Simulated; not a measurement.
# Counting the atoms in a cell of RhH

RhH (space group Fm3̄m, No. 225), a = 3.990 Å. Cell and atoms were relaxed with PBEsol.

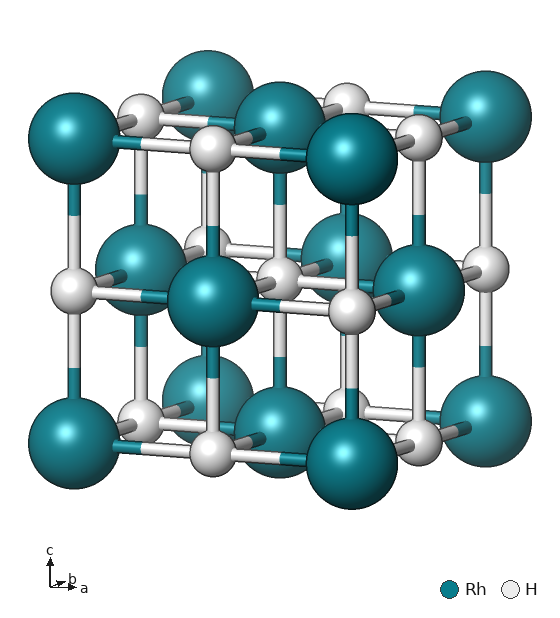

An atom on a face belongs half to this cell, one on an edge a quarter and one at a corner an eighth, since the neighbouring cells share it. That gives:

| element | place | drawn | share of each | atoms |
| --- | --- | --- | --- | --- |
| Rh | at a corner | 8 | 1/8 | 1 |
| Rh | on a face | 6 | 1/2 | 3 |
| H | on an edge | 12 | 1/4 | 3 |
| H | inside | 1 | 1 | 1 |

So the cell holds 4 Rh and 4 H, which is four formula units of RhH.

Its volume is 63.50 Å³ and the atoms in it weigh 415.65 u, so the density is 415.65 × 1.6605 / 63.50 = 10.87 g/cm³.

The run says nothing on whether this crystal structure is the stable one.

Measured cost: 3.1 s on 4 threads of Intel Xeon Platinum 8375C at 2.90GHz (Ice Lake), shared host (cell relaxation, PBEsol, HRh, 2 atoms, k-mesh 20×20×20, cutoff 420 eV).
